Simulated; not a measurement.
# vanadium_Li1 (+3) in a 64-atom cell of Li3VO4 (Pmn2_1), part 2 of 2

One charge state (+3) of a antisite in Li3VO4 (Pmn2_1), run in a cell of 64 host atoms with 1 Li taken out and 1 V put in.

Plane-wave PAW DFT, PBEsol and r2SCAN; relaxation and single points of a defect supercell at fixed charge in a uniform background.

So far: The structure; Relaxing the atoms, PBEsol.

## (3) Single point

Level of this step: plane-wave PAW DFT, PBEsol; single point of a charged defect supercell on the structure relaxed with PBEsol.

Defect states can disperse in a cell of this size, so the energy is taken again at a 2×2×2 shifted mesh, on the relaxed structure. This run also reports how far each state near the gap is spread, and the spin density at the nuclei.

The sampling is now a 2×2×2 shifted mesh.

Contents of qp3_M1.point/input.yaml:

```yaml
crystal:
  checkpoint: "../qp3_M1.relax.run"
  host: checkpoint
total_charge: 3
basis:
  ecutwfc: 420
  xc_grid: 2
hamiltonian:
  xc: pbesol
kpoints:
  mp_grid: { grid: [2, 2, 2], shift: [0.5, 0.5, 0.5] }
magnetization:
  spin_polarized: true
  initial_magnetization: 1
  spin_locking: { lock_magnetization: hard }
scf:
  occupations: { method: fermi_dirac, width: 0.01 }
  max_iter: 100
output:
  forces: true
  eigenvalues: true
  charged_corrections:
    epsilon: [3.25, 3.13, 3.33]
    static_epsilon: [6.65, 6.29, 7.7]
    defect_position: [0.421034, 0.628834, 0.539689]
  eigenstates: { localisation: true }
  populations: true
  efg: {}
  band_densities: [{ bands: [v1, v1] }, { bands: [c1, c1] }]
  write_density: true
  write_potential: true
  volumetric_format: npy
  elf: true
checkpoint:
  read: "../qp3_M1.relax.run"
  write: "../qp3_M1.point.run"
  compress: false
  write_wavefunctions: false
  write_every: 100000
```

Started as:

```bash
$ dft run input.yaml --threads 4 --pin off --max-ram 7536MiB --backend cpu --events-out ev --progress --plain --runs-dir out
```

Numbers of over 12 decimals in the logs are rounded to 6 here.

Output:

```text
[...]
crystal.checkpoint: the structure is that of <dir>, a `relax` run, at its step 8: its result, under pbesol at a charge of 3 e; 64 atoms read, 0 with a starting moment; crystal.structure_sha256 for this input is
[...]
Crystal: 64 atoms, lattice volume = 670.475 Å³
Basis set: ecut = 420 eV, 13091 PW (Γ), exchange–correlation on 144×144×144 points (8 copies of the dense FFT grid, shifted against one another)
Bands: 252, of which v1, the nominal top of the filled ones, is band 188 counted from 1 (187 counted from 0)
Symmetry: 1 space group operations
[...]
k-points: 4 of 8 (time reversal used)
[...]
Stability of the state it starts from, as read at its close in the collinear treatment: not read negative (Ritz values of 1 − χ₀K, real part plus size of imaginary part, from 1.0 to 1.1, by its mixing steps under no symmetry); [...]
Starting moments: Σ|m| = 1 μB on 64 of 64 sites; this step starts from the density that it was given
[...]
iter 1 solved again at ethr=2.66e-7 eV; its pass at ethr=3.10e-3 eV (dr2=9.97e-4 eV) is discarded
[...]
SCF iter   7: F=-48672.364010 eV  HF=-48672.364010 eV  |F-HF|=7.14e-9  |Δ(HF+E_count)|=   3.97e-9  Δρ=1.77e-6 (↑1.77e-6 ↓1.48e-6)  dr2=6.70e-8  dr2_m=1.85e-9  M=1.000 μB ∫|m|=1.163 μB  ethr=2.67e-11  ⟨swp⟩=6.0  Hψ=10106  notcnv=0
SCF 1 converged in 7 iterations: F = -48672.364010 eV  dr2 = 6.70e-8
[...]
SCF converged after 7 iterations
[...]
Magnetization: 1.0000 μB (188.0000 up, 187.0000 down)
Absolute magnetization: 1.1673 μB (∫|ρ↑−ρ↓|, with the PAW one-centre terms)
[...]
Per-site moments (μB) at R_I (Å): [(-5.908868436537229e-6, 0.794025), (-1.837699332571599e-5, 0.790078), (-1.2794384480804892e-5, 0.793856), [... 61 left out ...]
Free energy (F): -48672.364010 eV
[...]
Internal energy: -48672.364010 eV  (E = F + TS)
E sigma→0 (E₀):  -48672.364010 eV
Entropy (-TS):   -0.000001 eV (-0.000 meV/atom)
Fermi energy:    5.614335 (↑ 5.614335, ↓ 4.868009) eV
[...]
--- Forces (eV/Å), atoms counted from 1 ---
  atom   1  Li     0.00347501     0.00360467     0.00027701
  atom   2  Li     0.00443370    -0.00037861     0.00008400
  [... 7 atoms left out ...]
  atom  10  V      0.01445366    -0.02788653     0.01383942
  [... 15 atoms left out ...]
  atom  26  V     -0.00758968    -0.00006361    -0.03663098
  atom  27  V      0.00220864    -0.00360260    -0.00836637
  [... 2 atoms left out ...]
  atom  30  V      0.00420506    -0.00277509    -0.02659971
  [... 1 atom left out ...]
  atom  32  V      0.00656511     0.00626960    -0.01776376
  [... 5 atoms left out ...]
  atom  38  O      0.00012176     0.00445690     0.01079917
  [... 2 atoms left out ...]
  atom  41  O      0.00053176     0.00014001    -0.00049434
  [... 2 atoms left out ...]
  atom  44  O     -0.00266607     0.00529704     0.01465855
  [... 7 atoms left out ...]
  atom  52  O     -0.00856168    -0.00273547    -0.00377475
  [... 1 atom left out ...]
  atom  54  O      0.00776124     0.01003708    -0.00107542
  [... 10 atoms left out ...]
  max |Σ_I F_I| component: 1.24e-5 eV/Å
--- PAW observables at the nuclei: V_zz in 10²¹ V/m², potentials from the cell's mean, atoms counted from 1 ---
  [... 18 lines on atoms farther from the defect left out ...]
  atom  10  V  V_zz =    -6.638608   η = 0.6756   by run symmetry: allowed
            electrostatic potential = -2684.324825 V   contact ρ = 65847.813916 e/Å³   contact ρ_s (e/Å³): all electrons -0.708364, valence +0.835634
  [... 30 lines on atoms farther from the defect left out ...]
  atom  26  V  V_zz =    +3.502889   η = 0.5697   by run symmetry: allowed
[...]
atom  27  V  V_zz =    +6.170828   η = 0.1136   by run symmetry: allowed
[...]
atom  30  V  V_zz =    +4.432355   η = 0.4074   by run symmetry: allowed
[...]
atom  32  V  V_zz =    +4.595666   η = 0.3743   by run symmetry: allowed
[...]
atom  38  O  V_zz =    +2.661840   η = 0.1681   by run symmetry: allowed
[...]
atom  41  O  V_zz =    +2.970552   η = 0.4642   by run symmetry: allowed
[...]
atom  44  O  V_zz =    -3.461699   η = 0.9956   by run symmetry: allowed
[...]
atom  52  O  V_zz =    +2.652036   η = 0.8071   by run symmetry: allowed
[...]
atom  54  O  V_zz =    +2.437344   η = 0.4635   by run symmetry: allowed
[...]
F Makov-Payne    = n/a  (the rows are of the electrons' constant alone; dft place-levels tells what screens the charge)
[...]
--- Band table (eV; the first three rows and the last of 8) ---
[...]
[... further k-points left out ...]
--- Löwdin populations: 64 sites ---
  site symbol       q [e]    m [muB]
     0     Li      2.2520     0.0001
     1     Li      2.2531     0.0001
  [... 7 atoms left out ...]
     9      V     11.6524     0.8898
  [... 15 atoms left out ...]
    25      V     11.6382     0.0354
    26      V     11.6414     0.0316
  [... 2 atoms left out ...]
    29      V     11.6385     0.0302
  [... 1 atom left out ...]
    31      V     11.6402     0.0141
  [... 5 atoms left out ...]
    37      O      6.6848     0.0009
  [... 2 atoms left out ...]
    40      O      6.6980     0.0020
  [... 2 atoms left out ...]
    43      O      6.7415     0.0068
  [... 7 atoms left out ...]
    51      O      6.6755    -0.0144
  [... 1 atom left out ...]
    53      O      6.6732    -0.0118
  [... 10 atoms left out ...]
  spilling = 0.005507 (of n_electrons = 375.000000)
--- Band densities, each state counted as filled ---
  window                                       electrons  max residual (eV)  cut levels
  bands: [v1, v1]                    1.000000 + 1.000000             4.3e-5           0
  bands: [c1, c1]                    1.000000 + 1.000000             2.8e-5           0
```

It took 92 s on 4 threads of Arm Neoverse V2, shared host; peak memory 3.7 GiB; 5.9 min of CPU time.

Under PBEsol at a 2×2×2 shifted mesh the largest force component on this structure is 0.06 eV/Å.

From eigenstates.tsv, first k-point; energies on the run's zero. The participation number counts the atoms that a state is spread over, of 64; bands count from 0.

```tsv
spin	band	energy (eV)	occupation	participation	largest share on	share
down	181	3.409	1.00	11.5	O59	0.14
down	182	3.423	1.00	11.8	O43	0.13
down	183	3.485	1.00	12.4	O58	0.16
down	184	3.496	1.00	13.6	O33	0.14
down	185	3.524	1.00	13.7	O42	0.13
down	186	3.532	1.00	13.6	O43	0.14
down	187	6.169	0.00	2.7	V10	0.60
down	188	6.572	0.00	6.2	V10	0.27
down	189	6.660	0.00	8.0	V10	0.22
down	190	6.783	0.00	6.0	V10	0.32
down	191	6.833	0.00	5.7	V10	0.36
up	182	3.422	1.00	11.8	O43	0.13
up	183	3.485	1.00	12.5	O58	0.16
up	184	3.496	1.00	13.6	O33	0.14
up	185	3.524	1.00	13.7	O42	0.13
up	186	3.532	1.00	13.7	O43	0.14
up	187	5.489	1.00	2.1	V10	0.68
up	188	5.745	0.00	2.4	V10	0.64
up	189	6.388	0.00	5.6	V10	0.36
up	190	6.509	0.00	7.0	V10	0.29
up	191	6.689	0.00	7.3	V26	0.25
up	192	7.049	0.00	5.7	V27	0.35
```

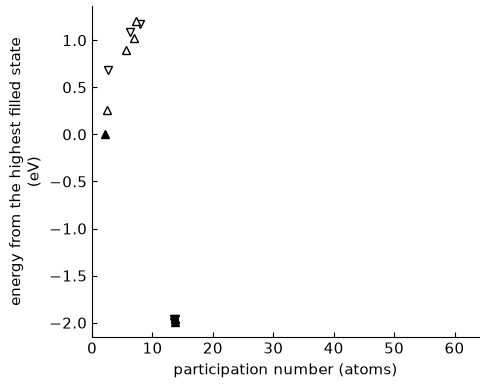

States next to the filling edge at the first k-point: energy against spread. Filled marks are occupied, open marks empty; triangles up and down are the spins.

Under PBEsol at the first k-point of a 2×2×2 shifted mesh, the highest filled state is spin up, spread over 2 of 64 atoms, and the lowest empty one, 0.26 eV above it, is spin up, spread over 2 of 64 atoms.

Löwdin populations of the atoms near the centre, and their excess over far atoms of the same element, which can also hold differences between inequivalent host sites (the log counts sites from 0):

```tsv
atom	distance from the centre (Å)	electrons	excess
V10	0.08	11.652	0.002
O41	1.74	6.698	-0.093
O54	1.79	6.673	-0.118
O52	1.81	6.676	-0.116
O38	1.82	6.685	-0.107
O44	2.85	6.741	-0.050
V27	3.03	11.641	-0.009
V26	3.08	11.638	-0.012
```

The largest moments in the atoms' spheres: V10 0.65, V26 0.03, V27 0.02, V30 0.02, O52 -0.01, V32 0.01 μB.

Contact couplings A = (2/3) μ0 ge μB gN μN ρs / (2S h), for each element's most abundant magnetic isotope:

```tsv
atom	isotope	distance from the centre (Å)	contact spin density (e/Å³)	A (MHz)
V10	51V	0.08	-0.708	-123.6
V27	51V	3.03	0.285	49.8
V26	51V	3.08	0.186	32.4
V30	51V	3.15	0.177	30.9
V32	51V	3.16	0.0399	7.0
O52	17O	1.81	-0.0374	3.4
O54	17O	1.79	0.0323	-2.9
O44	17O	2.85	0.0146	-1.3
O41	17O	1.74	0.0134	-1.2
O38	17O	1.82	0.00845	-0.8
```

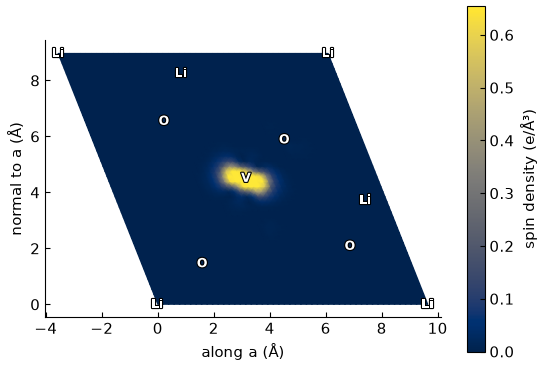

Spin density in the ac plane at fractional y = 0.629, through the centre, with atoms of Li and V and O within 0.45 Å of it.

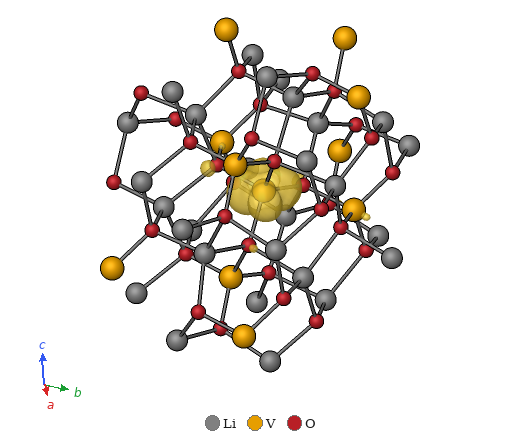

Surface of spin density = 0.037 e/Å³, which holds about 70 % of the integral of its size. Atoms within 5.5 Å of the centre are drawn.

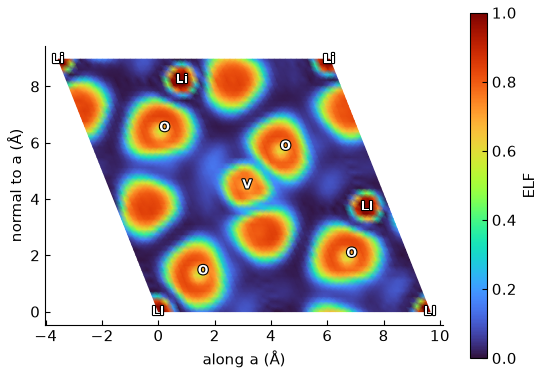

ELF in the ac plane at fractional y = 0.629, through the centre, with atoms of Li and V and O within 0.45 Å of it. It is the smooth field of the valence electrons, not physical close to the nuclei.

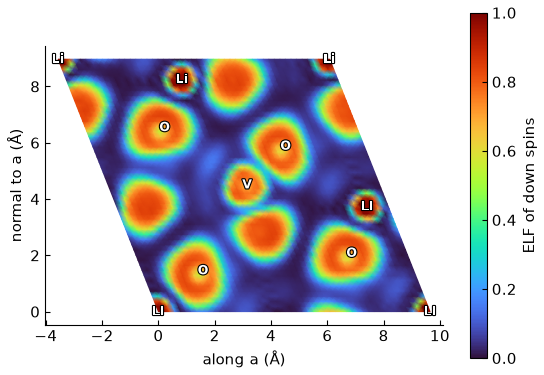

ELF of down spins in the ac plane at fractional y = 0.629, through the centre, with atoms of Li and V and O within 0.45 Å of it. It is the smooth field of the valence electrons, not physical close to the nuclei.

## (4) Single point on the relaxed structure, r2SCAN

r2SCAN on the same structure is run to see how far the result rests on the functional, though not on the errors that semilocal functionals share; the sampling changes too, to one point at (¼, ¼, ¼), so differences hold both changes.

The sampling is now one point at (¼, ¼, ¼).

Contents of qp3_M1.r2scan/input.yaml:

```yaml
crystal:
  checkpoint: "../qp3_M1.relax.run"
  host: checkpoint
total_charge: 3
basis:
  ecutwfc: 500
  xc_grid: 2
hamiltonian:
  xc: r2scan
kpoints:
  mp_grid: { grid: [1, 1, 1], shift: [0.25, 0.25, 0.25] }
magnetization:
  spin_polarized: true
  initial_magnetization: 1
  spin_locking: { lock_magnetization: hard }
scf:
  occupations: { method: fermi_dirac, width: 0.01 }
  max_iter: 100
output:
  forces: true
  eigenvalues: true
  charged_corrections:
    epsilon: [3.25, 3.13, 3.33]
    static_epsilon: [6.65, 6.29, 7.7]
    defect_position: [0.421034, 0.628834, 0.539689]
checkpoint:
  write: "../qp3_M1.r2scan.run"
  compress: false
  write_wavefunctions: false
  write_every: 100000
```

Output:

```text
[...]
Warning: This run holds its total moment fixed (magnetization.spin_locking.lock_magnetization: hard) and mixes its density by anderson or broyden (scf.mixing.algorithm, typed or taken by auto). [...]
[...]
Crystal: 64 atoms, lattice volume = 670.475 Å³
Basis set: ecut = 500 eV, 16989 PW (Γ), exchange–correlation on 144×144×144 points (8 copies of the dense FFT grid, shifted against one another)
Bands: 252, of which v1, the nominal top of the filled ones, is band 188 counted from 1 (187 counted from 0)
Symmetry: 1 space group operations
[...]
k-points: 1
[...]
Starting moments: Σ|m| = 1 μB on 1 of 64 sites
[...]
--- Forces (eV/Å), atoms counted from 1 ---
  atom   1  Li    -0.00104271    -0.00030099    -0.00315898
  atom   2  Li     0.00095257    -0.01425969    -0.01141041
  [... 7 atoms left out ...]
  atom  10  V     -0.09625564     0.14457490     0.04999713
  [... 15 atoms left out ...]
  atom  26  V      0.07478092    -0.04229184    -0.08941634
  atom  27  V      0.08667775    -0.04909341     0.15879139
  [... 2 atoms left out ...]
  atom  30  V     -0.04483611    -0.13223459    -0.02948667
  [... 1 atom left out ...]
  atom  32  V     -0.09751724     0.10060173    -0.04842465
  [... 5 atoms left out ...]
  atom  38  O      0.11383924    -0.08362365     0.08074014
  [... 2 atoms left out ...]
  atom  41  O      0.03195737     0.00050732    -0.20724581
  [... 2 atoms left out ...]
  atom  44  O      0.06493984    -0.02659113    -0.03079225
  [... 7 atoms left out ...]
  atom  52  O      0.02130217     0.09752121     0.03064749
  [... 1 atom left out ...]
  atom  54  O     -0.10540864    -0.09236732     0.06402349
  [... 10 atoms left out ...]
  max |Σ_I F_I| component: 1.09e-3 eV/Å
[...]
--- Band table (eV) ---
[...]
[key lines of the parts left out:]
SCF converged after 17 iterations
Magnetization: 1.0000 μB (188.0000 up, 187.0000 down)
Free energy (F): -49263.541495 eV
Fermi energy:    5.243844 (↑ 5.243844, ↓ 4.766656) eV
```

It took 72 s on 4 threads; peak memory 2.7 GiB.

Under r2SCAN at one point at (¼, ¼, ¼) the largest force component on this structure is 0.21 eV/Å, so it isn't at rest in these settings. Filled and empty levels lie 0.86 eV apart, against 0.26 eV under PBEsol at the same k-points.

The largest moments in the atoms' spheres: V10 0.71, V26 0.02, O52 -0.02, V30 0.02, V27 0.02, O54 -0.01 μB.

## (5) Outcome

* charge: +3
* total moment: 1.00 μB, locked in the input
* energy gained in the first finished relaxation of this state as set up: 4.39 eV, from the randomly displaced start
* largest displacement from the ideal sites (PBEsol): 0.24 Å
* neighbours of V10 (PBEsol): O 1.77, O 1.78, O 1.81, O 1.81, O 2.78, V 2.98 Å
* move of V10 off its site: 0.08 Å
* highest filled state at the first k-point: spin up, spread over 2 of 64 atoms
* lowest empty state at the first k-point: 0.26 eV above it, spin up, spread over 2 of 64 atoms
* largest moment in an atom's sphere: 0.65 μB on V10
* largest contact hyperfine coupling: -124 MHz (51V, V10)
* largest moment in an atom's sphere: 0.71 μB on V10

What this shows: At charge +3 the cell relaxes by 4.39 eV from its start (a figure that depends in part on that start) in its first finished relaxation; after the last one (PBEsol) atoms stand up to 0.24 Å from the ideal sites; at the first k-point the highest filled state is spread over 2 of 64 atoms and the lowest empty one lies 0.26 eV above it. The energy fell by 4.392 eV from the randomly displaced start; against the sites as typed, O41 ends farthest off, by 0.24 Å, once the mean shift is taken out. Limits: PBEsol makes the gap too small and tends to spread out bound carriers.

[Logs are printed without paths, hosts, clocks, repeated set-up lines and the standing remarks that a program may print on its own settings, such as how far it seeks lower states.]

[Hosts, paths, dates, database ids (printed as entryN), source tags and the programs' standing remarks are cut or masked in the printed files.]

[A defect's name tells the site on which it was built; relaxed atoms can leave that site.]

[For some hosts the program warned that the k-mesh of the response run may be too coarse for force constants and the static dielectric constant; such warnings are not shown here.]
